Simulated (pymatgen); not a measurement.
# CaGa₂As₂: X-ray and neutron lines compared

CaGa₂As₂ (space group R3̄m, No. 166), with a = 3.989 Å and c = 24.994 Å (computed by DFT). The two patterns below are simulations from the same structure, for X-rays of 0.5 Å and neutrons of 1.909 Å (without magnetic scattering). The axis d doesn’t depend on the wavelength, so lines of the same planes stand at the same place.

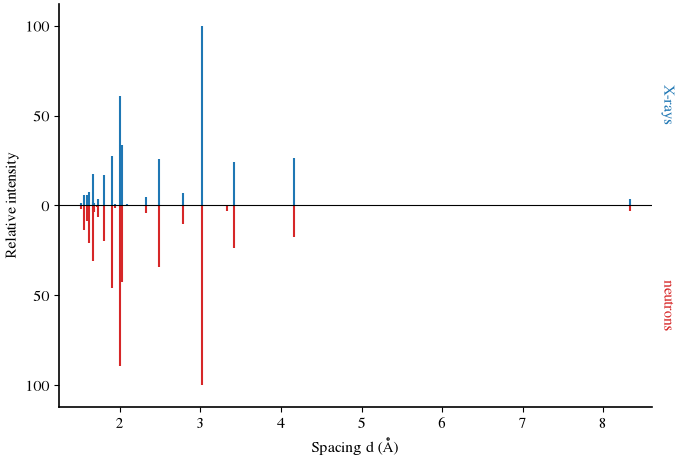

(104), at d = 3.023 Å, is the strongest line with both in the range shown. (110) goes from 61 % with X-rays to 90 % with neutrons. X-rays scatter from electrons, so As with 33 of them outweighs Ca with 20, and the atoms' scattering falls off towards small d. Neutrons scatter from nuclei, without such a fall-off, and with scattering lengths that have nothing to do with the number of electrons: 6.6 fm for As, 7.3 fm for Ga and 4.7 fm for Ca. The X-ray pattern was computed with B factors of 0.9 to 1.1 Å², the neutron pattern with B factors of 1.0 to 1.2 Å². Both patterns are scaled to their strongest line in the range shown; lines under about 0.5 % are missing. Whether CaGa₂As₂ takes this structure at room conditions isn't tested here.

Run times and hardware (pymatgen, CaGa2As2), all on 1 thread of Arm Neoverse V1, shared host:

| run | wall time |
| --- | --- |
| X-ray powder pattern | 1.8 s |
| neutron powder pattern | 1.4 s |
